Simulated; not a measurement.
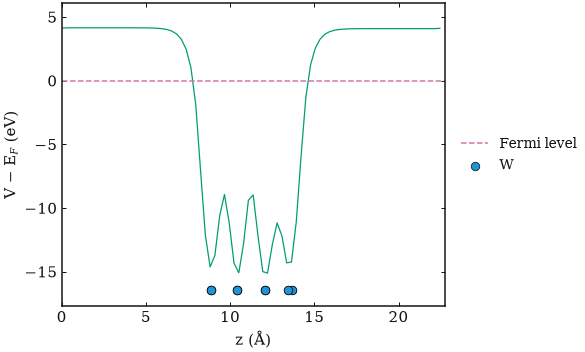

Plane-averaged electrostatic potential energy of an electron across the slab; circles at the bottom mark the heights of the atoms.

The material is a (100) slab cut from W (Im-3m), 16 atoms in the cell, the slab at its places in the relaxed adsorbed structure.

Level of theory: DFT PBE+D3(BJ), scalar-relativistic, plane waves, PAW, no spin polarisation, 3×3×1 k mesh, Gaussian smearing of 0.1 eV.

Question: Read off the work function of each face.

Answer: The work function is 4.09 eV at the right face and 4.16 eV at the left.

Question: How thick are slab and vacuum?

Answer: The outermost atoms are 4.8 Å apart, which leaves 17.9 Å of vacuum in a cell 22.7 Å high.

Question: Do the two faces differ, and what does that say about the slab's dipole?

Answer: The vacuum levels differ by 0.07 eV, so the slab carries a dipole along its normal.

The atoms aren't at rest in this cell (largest force 2.1 eV/Å), so the relaxed material can differ. Spin-orbit coupling is left out, which matters for W.

The PBE+D3(BJ) single point behind this (16 atoms in its input) needed 9.9 s on 8 threads of Intel Xeon Platinum 8259CL (Skylake/Cascade Lake), with a peak memory of 2.3 GiB. The host was shared, and the program was a development build.
